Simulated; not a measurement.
# Lattice thermal conductivity of AlAs from first principles

AlAs (space group F4̄3m, No. 216); a = 5.629 Å. LDA force constants from the program, at the computed lattice constants; third-order terms from a 3 × 3 × 3 supercell, between atoms up to 4.8 Å apart, 19 × 19 × 19 phonon wavevectors.

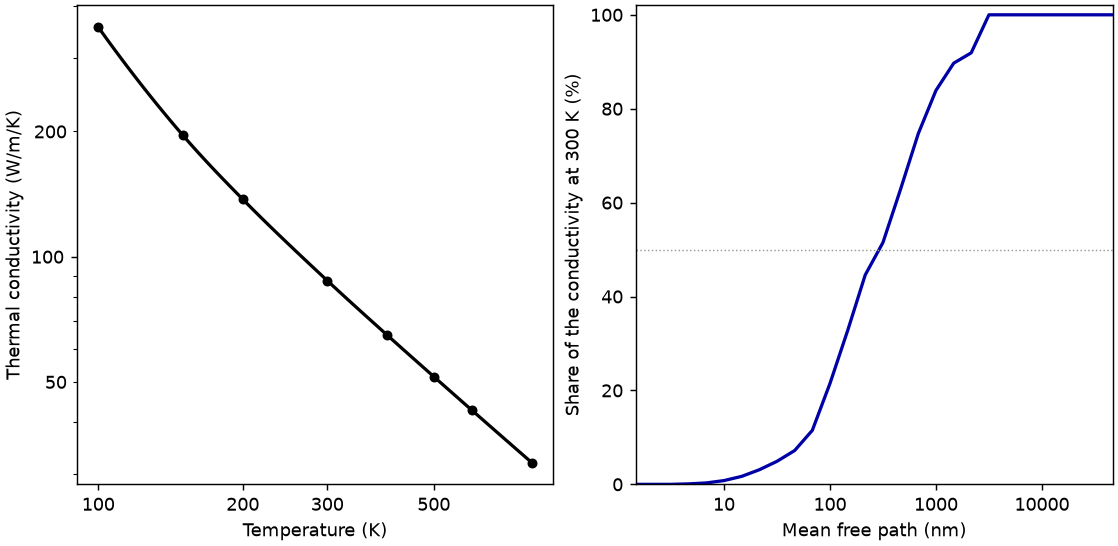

At 300 K the lattice conducts 88 W/m/K. From 300 K up the conductivity falls as T to the power −1.03, close to the 1/T that scattering between three phonons gives. In the relaxation-time approximation half of the heat at 300 K is carried by phonons with mean free paths under 300 nm. A film or grain of 300 nm would therefore conduct clearly worse than the bulk. Steps at the longest paths come from the finite mesh of wavevectors. Three-phonon scattering is included, solved beyond the relaxation-time approximation. Four-phonon processes, which would lower the values, aren't included, nor are surfaces and defects, which limit real samples at low temperature.

Run time: 57 min on 8 threads of Arm Neoverse V1, shared host (finite-displacement phonons and thermal conductivity, LDA, AlAs, 2 atoms in the unit cell, k-mesh 6×6×6, cutoff 420 eV, q-mesh 6×6×6, third-order supercell 3×3×3, dense mesh 19×19×19).
